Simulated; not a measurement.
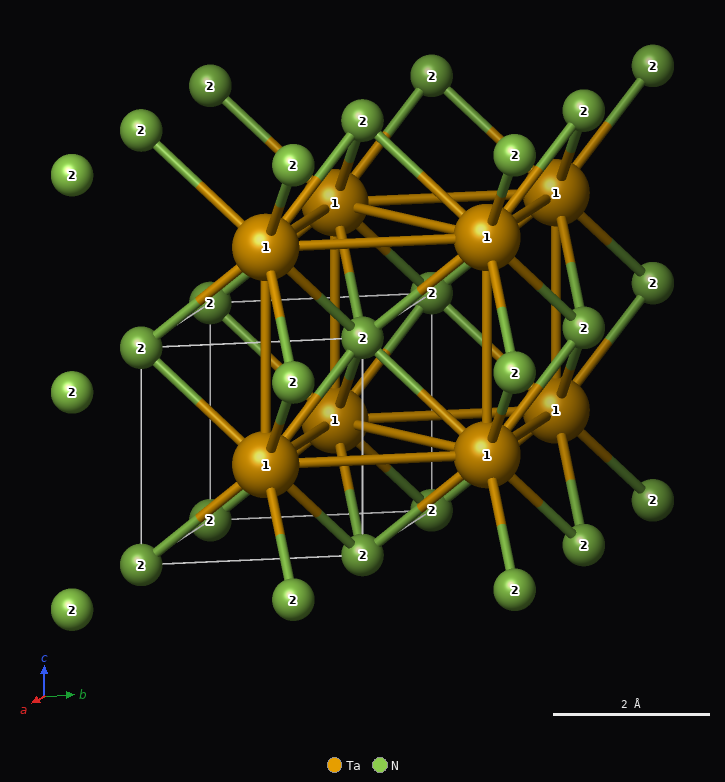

*The structure as given in the input (ball-and-stick view of the cell of the calculation, repeated 2 × 2 × 2, seen slightly off an axis; atoms are numbered from 1 in the order of the input).*

Near neighbours in the crystal (not all of them lie inside the picture): Ta has 6 N at 2.20 Å and 8 Ta at 2.85 to 2.91 Å; N has 6 Ta at 2.20 Å.

TaN: geometry relaxation (part 1 of 2)

The run: geometry relaxation of TaN (2 atoms in the cell). Method and program: DFT LDA, scalar-relativistic, plane waves, PAW, no spin polarisation.

The structure derives from an entry of the Crystallography Open Database. It belongs to a series of runs on one base structure; here: relaxed at 25 GPa. Figures and captions count atoms from 1; the log counts them from 0 in places.

## Input
```yaml
crystal:
  lattice:
    - [2.9068983749, 0.0, 0.0]
    - [-1.4534491874, 2.5174478389, 0.0]
    - [0.0, 0.0, 2.8508655658]
  atoms:
    - { symbol: Ta, position: [0.3333333333, 0.6666666667, 0.5] }
    - { symbol: "N", position: [0.0, 0.0, 0.0] }
basis:
  ecutwfc: 420
kpoints:
  mp_grid: { grid: [18, 18, 14] }
hamiltonian:
  xc: lda
scf:
  occupations: { method: fermi_dirac, width: 0.15 }
output:
  forces: true
  stress: true
  eigenvalues: true
relax:
  adjacent_minimum: "off"
  f_tol: 0.001
  max_steps: 60
  cell: { stress_tol: 0.02, p_target: 25.0 }
```

Command:
```bash
dft run input.yaml --threads 1 --pin off --max-ram 3072MiB --backend cpu --events-out ev --progress --plain --runs-dir out
```

## The program's output
```
Engine: dft, aarch64-unknown-linux-gnu
Pseudopotentials: kind: paw
Pseudopotential: Ta, paw, valence charge 13, recommended cutoff 420 eV (normal), Ta.paw
Pseudopotential: N, paw, valence charge 5, recommended cutoff 420 eV (normal), N.paw
Functional definition: SPW92
  exchange = slater_x
  correlation = pw_c
Crystal: 2 atoms, lattice volume = 20.863 Å³
Basis set: ecut = 420 eV, 405 PW (Γ)
Bands: 13, of which v1, the nominal top of the filled ones, is band 9 counted from 1 (8 counted from 0)
Symmetry: 12 space group operations
Space group: P-6m2 (ITA 187), of the structure as read, at distance tolerance 2.8e-5 Å
k-points: 296 of 4536 (time reversal used)
Non-local potential: Ta, projectors of the file, l = 0: 3, l = 1: 2, l = 2: 2, l = 3: 1
Non-local potential: N, projectors of the file, l = 0: 2, l = 1: 2, l = 2: 1
PAW form: soft (Blöchl's): semilocal exchange-correlation on the pseudo side does not see the compensation charge
PAW frozen core: Ta, regenerated for the run's functional, and the local potential with it (the file was generated under x = pbe(κ = 0.804, μ = 0.2195149727645171), c = pbe(β = 0.06672455060314922))
PAW frozen core: N, regenerated for the run's functional, and the local potential with it (the file was generated under x = pbe(κ = 0.804, μ = 0.2195149727645171), c = pbe(β = 0.06672455060314922))
PAW one-centre angular grid: Ta, 590 points (default); XC on 64 Gauss nodes
PAW one-centre angular grid: N, 110 points (default); XC on 64 Gauss nodes
Initial density: superposition of atomic densities (neutral atoms: chi_scale 0, normalization atom), corrected by the library's trained network
Initial wavefunctions: pseudopotential atomic-orbital guess
Functional: x = slater, c = lda
SCF iter   1: F=—  HF=-10059.291974 eV  |F-HF|=—  |Δ(HF+E_count)|=         —  Δρ=1.62e-2  dr2=5.80e-2  ethr=1.77e-3  ⟨swp⟩=5.4  Hψ=19169  notcnv=0
preconditioner: auto → none  [metal: Δε(μ)=0.077 eV  Ē_g=11.183 eV  σ=0.150 eV  W_gap=0.13  n_scr=8 (ndim 8)  ℏωp=25.7 eV  f_vac=0.000  D(μ)=0.12/eV (n_scr^D=0)  sad-step TF]
SCF iter   2: F=—  HF=-10059.286006 eV  |F-HF|=—  |Δ(HF+E_count)|=   5.97e-3  Δρ=1.07e-2  dr2=2.87e-2  ethr=3.22e-4  ⟨swp⟩=1.0  Hψ=6216  notcnv=0
SCF iter   3: F=—  HF=-10059.279079 eV  |F-HF|=—  |Δ(HF+E_count)|=   6.93e-3  Δρ=1.38e-3  dr2=1.86e-4  ethr=1.59e-4  ⟨swp⟩=2.4  Hψ=5075  notcnv=0
SCF iter   4: F=—  HF=-10059.279000 eV  |F-HF|=—  |Δ(HF+E_count)|=   7.90e-5  Δρ=3.01e-4  dr2=9.50e-6  ethr=1.04e-6  ⟨swp⟩=2.1  Hψ=6303  notcnv=0
SCF iter   5: F=—  HF=-10059.278996 eV  |F-HF|=—  |Δ(HF+E_count)|=   4.24e-6  Δρ=2.72e-5  dr2=7.58e-8  ethr=5.28e-8  ⟨swp⟩=3.0  Hψ=6451  notcnv=0
SCF iter   6: F=-10059.278996 eV  HF=-10059.278996 eV  |F-HF|=7.64e-11  |Δ(HF+E_count)|=   2.79e-8  Δρ=4.12e-6  dr2=1.07e-9  ethr=4.21e-10  ⟨swp⟩=3.1  Hψ=15305  notcnv=0
SCF 1 converged in 6 iterations: F = -10059.278996 eV  dr2 = 1.07e-9
  greatest PAW one-centre occupation: 1.000 electrons in one spin orbital (limit 2), on the Ta atom at site 0 (counted from 0), in its partial waves of l = 0
relax step   1: F+E_penalty+E_count = -10059.27899616 eV  Δ(F+E_penalty+E_count) = +0.000e0 eV  max|allowed force component| = 1.110e-16 eV/Å  Δτ_max = 0.0000 Å  P = +0.003 GPa  Ω = 20.863 Å³  (6 SCF iters, dr2 threshold 1.00e-7 eV, accepted)
Crystal: 2 atoms, lattice volume = 18.765 Å³
Basis set: ecut = 420 eV, 393 PW (Γ)
Initial density: handed on by an earlier stage of this run
Initial wavefunctions: those handed on with the density
iter 1 solved again at ethr=2.43e-4 eV; its pass at ethr=3.10e-3 eV (dr2=4.37e-2 eV) is discarded
SCF iter   1: F=—  HF=-10058.967925 eV  |F-HF|=—  |Δ(HF+E_count)|=         —  Δρ=1.71e-2  dr2=4.39e-2  ethr=2.43e-4  ⟨swp⟩=1.0  Hψ=26845  notcnv=0
preconditioner: auto → none  [metal: Δε(μ)=0.134 eV  Ē_g=12.281 eV  σ=0.150 eV  W_gap=0.22  n_scr=8 (ndim 8)  ℏωp=27.1 eV  f_vac=0.000  D(μ)=0.11/eV (n_scr^D=0)]
SCF iter   2: F=—  HF=-10058.954930 eV  |F-HF|=—  |Δ(HF+E_count)|=   1.30e-2  Δρ=4.56e-3  dr2=2.95e-3  ethr=2.43e-4  ⟨swp⟩=2.1  Hψ=5268  notcnv=0
SCF iter   3: F=—  HF=-10058.954645 eV  |F-HF|=—  |Δ(HF+E_count)|=   2.85e-4  Δρ=8.83e-4  dr2=6.61e-5  ethr=1.64e-5  ⟨swp⟩=2.0  Hψ=5039  notcnv=0
SCF iter   4: F=—  HF=-10058.954694 eV  |F-HF|=—  |Δ(HF+E_count)|=   4.92e-5  Δρ=7.25e-5  dr2=6.52e-7  ethr=3.67e-7  ⟨swp⟩=2.6  Hψ=5936  notcnv=0
iter 5 did not close the SCF: its close was put off for the readings that it lacked (scf_convergence_deferred on its scf_iter line)
SCF iter   5: F=-10058.954694 eV  HF=-10058.954694 eV  |F-HF|=6.67e-9  |Δ(HF+E_count)|=   2.22e-7  Δρ=1.26e-5  dr2=1.62e-8  ethr=3.62e-9  ⟨swp⟩=2.3  Hψ=6215  notcnv=0
SCF iter   6: F=-10058.954694 eV  HF=-10058.954694 eV  |F-HF|=2.47e-10  |Δ(HF+E_count)|=   3.21e-9  Δρ=1.54e-6  dr2=3.29e-10  ethr=9.00e-11  ⟨swp⟩=2.2  Hψ=14009  notcnv=0
SCF 2 converged in 6 iterations: F = -10058.954694 eV  dr2 = 3.29e-10
relax step   2: F+E_penalty+E_count = -10058.95469414 eV  Δ(F+E_penalty+E_count) = +3.243e-1 eV  max|allowed force component| = 2.313e-16 eV/Å  Δτ_max = 0.0000 Å  P = +49.877 GPa  Ω = 18.765 Å³  energy of the carried Pulay correction = +8.245e-3 eV  (6 SCF iters, dr2 threshold 2.00e-7 eV, rejected (line search))
Crystal: 2 atoms, lattice volume = 19.763 Å³
iter 1 solved again at ethr=9.21e-5 eV; its pass at ethr=3.10e-3 eV (dr2=1.66e-2 eV) is discarded
SCF iter   1: F=—  HF=-10059.211772 eV  |F-HF|=—  |Δ(HF+E_count)|=         —  Δρ=9.95e-3  dr2=1.69e-2  ethr=9.21e-5  ⟨swp⟩=1.0  Hψ=24714  notcnv=0
preconditioner: auto → none  [metal: Δε(μ)=0.063 eV  Ē_g=11.804 eV  σ=0.150 eV  W_gap=0.10  n_scr=8 (ndim 8)  ℏωp=26.4 eV  f_vac=0.000  D(μ)=0.13/eV (n_scr^D=0)]
SCF iter   2: F=—  HF=-10059.206389 eV  |F-HF|=—  |Δ(HF+E_count)|=   5.38e-3  Δρ=2.72e-3  dr2=1.07e-3  ethr=9.21e-5  ⟨swp⟩=2.2  Hψ=5221  notcnv=0
SCF iter   3: F=—  HF=-10059.206228 eV  |F-HF|=—  |Δ(HF+E_count)|=   1.61e-4  Δρ=5.57e-4  dr2=2.49e-5  ethr=5.94e-6  ⟨swp⟩=2.1  Hψ=5177  notcnv=0
SCF iter   4: F=—  HF=-10059.206242 eV  |F-HF|=—  |Δ(HF+E_count)|=   1.42e-5  Δρ=4.89e-5  dr2=3.20e-7  ethr=1.38e-7  ⟨swp⟩=2.4  Hψ=5791  notcnv=0
SCF iter   5: F=—  HF=-10059.206241 eV  |F-HF|=—  |Δ(HF+E_count)|=   7.23e-7  Δρ=9.28e-6  dr2=8.33e-9  ethr=1.78e-9  ⟨swp⟩=2.6  Hψ=6576  notcnv=0
SCF iter   6: F=—  HF=-10059.206241 eV  |F-HF|=—  |Δ(HF+E_count)|=   1.53e-9  Δρ=9.43e-7  dr2=9.81e-11  ethr=4.63e-11  ⟨swp⟩=2.2  Hψ=5786  notcnv=0
SCF iter   7: F=-10059.206241 eV  HF=-10059.206241 eV  |F-HF|=3.64e-12  |Δ(HF+E_count)|=  2.55e-11  Δρ=1.22e-7  dr2=1.91e-12  ethr=1.00e-12  ⟨swp⟩=6.1  Hψ=16993  notcnv=0
SCF 3 converged in 7 iterations: F = -10059.206241 eV  dr2 = 1.91e-12
relax step   3: F+E_penalty+E_count = -10059.20624107 eV  Δ(F+E_penalty+E_count) = +7.276e-2 eV  max|allowed force component| = 1.480e-16 eV/Å  Δτ_max = 0.0000 Å  P = +23.479 GPa  Ω = 19.763 Å³  energy of the carried Pulay correction = +4.209e-3 eV  (7 SCF iters, accepted)
Crystal: 2 atoms, lattice volume = 19.688 Å³
iter 1 solved again at ethr=6.28e-7 eV; its pass at ethr=3.10e-3 eV (dr2=1.13e-4 eV) is discarded
SCF iter   1: F=—  HF=-10059.195693 eV  |F-HF|=—  |Δ(HF+E_count)|=         —  Δρ=9.22e-4  dr2=1.51e-4  ethr=6.28e-7  ⟨swp⟩=2.1  Hψ=24015  notcnv=0
preconditioner: auto → none  [metal: Δε(μ)=0.082 eV  Ē_g=11.846 eV  σ=0.150 eV  W_gap=0.14  n_scr=8 (ndim 8)  ℏωp=26.5 eV  f_vac=0.000  D(μ)=0.12/eV (n_scr^D=0)]
SCF iter   2: F=—  HF=-10059.195637 eV  |F-HF|=—  |Δ(HF+E_count)|=   5.63e-5  Δρ=2.71e-4  dr2=9.21e-6  ethr=6.28e-7  ⟨swp⟩=2.5  Hψ=5834  notcnv=0
iter 3 did not close the SCF: its close was put off for the readings that it lacked (scf_convergence_deferred on its scf_iter line)
SCF iter   3: F=-10059.195635 eV  HF=-10059.195635 eV  |F-HF|=5.82e-8  |Δ(HF+E_count)|=   2.35e-6  Δρ=5.71e-5  dr2=2.00e-7  ethr=5.12e-8  ⟨swp⟩=2.3  Hψ=5448  notcnv=0
iter 4 did not close the SCF: its close was put off for the readings that it lacked (scf_convergence_deferred on its scf_iter line)
SCF iter   4: F=-10059.195635 eV  HF=-10059.195635 eV  |F-HF|=8.93e-10  |Δ(HF+E_count)|=   7.44e-8  Δρ=4.62e-6  dr2=2.10e-9  ethr=1.11e-9  ⟨swp⟩=1.9  Hψ=4766  notcnv=0
iter 5 did not close the SCF: its close was put off for the readings that it lacked (scf_convergence_deferred on its scf_iter line)
SCF iter   5: F=-10059.195635 eV  HF=-10059.195635 eV  |F-HF|=1.64e-11  |Δ(HF+E_count)|=  6.15e-10  Δρ=5.20e-7  dr2=3.36e-11  ethr=1.17e-11  ⟨swp⟩=2.1  Hψ=5617  notcnv=0
SCF iter   6: F=-10059.195635 eV  HF=-10059.195635 eV  |F-HF|=0.00e0  |Δ(HF+E_count)|=  3.64e-12  Δρ=1.10e-7  dr2=6.29e-13  ethr=1.00e-12  ⟨swp⟩=1.0  Hψ=8962  notcnv=0
SCF 4 converged in 6 iterations: F = -10059.195635 eV  dr2 = 6.29e-13
relax step   4: F+E_penalty+E_count = -10059.19563488 eV  Δ(F+E_penalty+E_count) = +1.061e-2 eV  max|allowed force component| = 3.932e-17 eV/Å  Δτ_max = 0.0000 Å  P = +25.148 GPa  Ω = 19.688 Å³  energy of the carried Pulay correction = +4.506e-3 eV  (6 SCF iters, dr2 threshold 2.00e-7 eV, accepted)
Crystal: 2 atoms, lattice volume = 19.695 Å³
iter 1 solved again at ethr=1.33e-8 eV; its pass at ethr=3.10e-3 eV (dr2=2.39e-6 eV) is discarded
SCF iter   1: F=—  HF=-10059.196785 eV  |F-HF|=—  |Δ(HF+E_count)|=         —  Δρ=1.41e-4  dr2=3.72e-6  ethr=1.33e-8  ⟨swp⟩=2.4  Hψ=23518  notcnv=0
preconditioner: auto → none  [metal: Δε(μ)=0.079 eV  Ē_g=11.843 eV  σ=0.150 eV  W_gap=0.13  n_scr=8 (ndim 8)  ℏωp=26.5 eV  f_vac=0.000  D(μ)=0.12/eV (n_scr^D=0)]
SCF iter   2: F=—  HF=-10059.196784 eV  |F-HF|=—  |Δ(HF+E_count)|=   1.50e-6  Δρ=4.35e-5  dr2=2.29e-7  ethr=1.33e-8  ⟨swp⟩=2.9  Hψ=6459  notcnv=0
iter 3 did not close the SCF: its close was put off for the readings that it lacked (scf_convergence_deferred on its scf_iter line)
SCF iter   3: F=-10059.196783 eV  HF=-10059.196783 eV  |F-HF|=1.06e-9  |Δ(HF+E_count)|=   6.70e-8  Δρ=9.13e-6  dr2=4.27e-9  ethr=1.27e-9  ⟨swp⟩=2.8  Hψ=6109  notcnv=0
iter 4 did not close the SCF: its close was put off for the readings that it lacked (scf_convergence_deferred on its scf_iter line)
SCF iter   4: F=-10059.196783 eV  HF=-10059.196783 eV  |F-HF|=5.46e-12  |Δ(HF+E_count)|=   1.21e-9  Δρ=4.28e-7  dr2=1.04e-11  ethr=2.37e-11  ⟨swp⟩=1.2  Hψ=4257  notcnv=0
iter 5 did not close the SCF: its close was put off for the readings that it lacked (scf_convergence_deferred on its scf_iter line)
SCF iter   5: F=-10059.196783 eV  HF=-10059.196783 eV  |F-HF|=3.64e-12  |Δ(HF+E_count)|=  9.09e-12  Δρ=5.85e-8  dr2=3.22e-13  ethr=1.00e-12  ⟨swp⟩=1.1  Hψ=3871  notcnv=0
iter 6 did not close the SCF: its close was put off for the readings that it lacked (scf_convergence_deferred on its scf_iter line)
SCF iter   6: F=-10059.196783 eV  HF=-10059.196783 eV  |F-HF|=5.46e-12  |Δ(HF+E_count)|=  3.64e-12  Δρ=1.87e-8  dr2=2.73e-14  ethr=1.00e-12  ⟨swp⟩=1.0  Hψ=3848  notcnv=0
SCF iter   7: F=-10059.196783 eV  HF=-10059.196783 eV  |F-HF|=1.82e-12  |Δ(HF+E_count)|=  3.64e-12  Δρ=2.70e-9  dr2=6.56e-16  ethr=1.00e-12  ⟨swp⟩=1.0  Hψ=8880  notcnv=0
SCF 5 converged in 7 iterations: F = -10059.196783 eV  dr2 = 6.56e-16
relax step   5: F+E_penalty+E_count = -10059.19678345 eV  Δ(F+E_penalty+E_count) = -1.149e-3 eV  max|allowed force component| = 6.939e-18 eV/Å  Δτ_max = 0.0000 Å  P = +24.996 GPa  Ω = 19.695 Å³  energy of the carried Pulay correction = +4.477e-3 eV  (7 SCF iters, dr2 threshold 2.00e-7 eV, accepted)
Initial wavefunctions: pseudopotential atomic-orbital guess (no wavefunctions were taken with the density)
iter 1 solved again at ethr=1.14e-7 eV; its pass at ethr=3.10e-3 eV (dr2=2.05e-5 eV) is discarded
SCF iter   1: F=—  HF=-10059.193304 eV  |F-HF|=—  |Δ(HF+E_count)|=         —  Δρ=3.40e-4  dr2=3.56e-6  ethr=1.14e-7  ⟨swp⟩=3.3  Hψ=30382  notcnv=0
preconditioner: auto → none  [metal: Δε(μ)=0.080 eV  Ē_g=11.843 eV  σ=0.150 eV  W_gap=0.13  n_scr=8 (ndim 8)  ℏωp=26.5 eV  f_vac=0.000  D(μ)=0.12/eV (n_scr^D=0)]
SCF iter   2: F=—  HF=-10059.193305 eV  |F-HF|=—  |Δ(HF+E_count)|=   1.14e-6  Δρ=1.58e-4  dr2=5.49e-7  ethr=1.98e-8  ⟨swp⟩=2.1  Hψ=4889  notcnv=0
SCF iter   3: F=—  HF=-10059.193305 eV  |F-HF|=—  |Δ(HF+E_count)|=   5.73e-7  Δρ=2.04e-5  dr2=9.39e-9  ethr=3.05e-9  ⟨swp⟩=2.4  Hψ=5200  notcnv=0
SCF iter   4: F=—  HF=-10059.193305 eV  |F-HF|=—  |Δ(HF+E_count)|=   8.48e-9  Δρ=9.50e-7  dr2=4.73e-11  ethr=5.22e-11  ⟨swp⟩=2.3  Hψ=5363  notcnv=0
iter 5 did not close the SCF: its close was put off for the readings that it lacked (scf_convergence_deferred on its scf_iter line)
SCF iter   5: F=-10059.193305 eV  HF=-10059.193305 eV  |F-HF|=7.28e-12  |Δ(HF+E_count)|=  7.28e-12  Δρ=1.79e-7  dr2=2.37e-12  ethr=1.00e-12  ⟨swp⟩=1.0  Hψ=3872  notcnv=0
SCF iter   6: F=-10059.193305 eV  HF=-10059.193305 eV  |F-HF|=5.46e-12  |Δ(HF+E_count)|=    0.00e0  Δρ=1.44e-8  dr2=3.93e-14  ethr=1.00e-12  ⟨swp⟩=4.0  Hψ=15578  notcnv=0
SCF 6 converged in 6 iterations: F = -10059.193305 eV  dr2 = 3.93e-14
relax step   6: F+E_penalty+E_count = -10059.19330483 eV  Δ(F+E_penalty+E_count) = +3.479e-3 eV  max|allowed force component| = 9.252e-17 eV/Å  Δτ_max = 0.0000 Å  P = +24.727 GPa  Ω = 19.695 Å³  stress off target by 2.76e-1 GPa  SCF on the basis re-selected at this cell (its energy is not comparable with the rows above)  (6 SCF iters)
basis re-selected at this cell: Δ(F+E_penalty+E_count) = +3.479e-3 eV, ΔP = -0.270 GPa vs the last step (what re-selecting the basis moved, of the pressure what is left beyond the Pulay correction that the steps carried, after the strain that the cell walked since its last selection, with what the two solves' SCF thresholds leave and, on support functions, any second-order correction that the steps lacked; it is no measure of the basis error at this ecutwfc). This SCF's stress stands 2.76e-1 GPa from its target on what of the cell is left free (relax.cell.stress_tol is 2.00e-2 GPa) and its largest allowed force component is 9.25e-17 eV/Å (relax.f_tol is 1.00e-3 eV/Å): not within both, so this SCF does not close the relaxation
Crystal: 2 atoms, lattice volume = 19.684 Å³
iter 1 solved again at ethr=9.93e-9 eV; its pass at ethr=3.10e-3 eV (dr2=1.79e-6 eV) is discarded
```

Time and hardware: the LDA cell relaxation behind this (2 atoms in its input) took 58 s on one thread of Arm Neoverse V2, with a peak memory of 0.42 GiB. The host was shared with other jobs. The program was a development build.
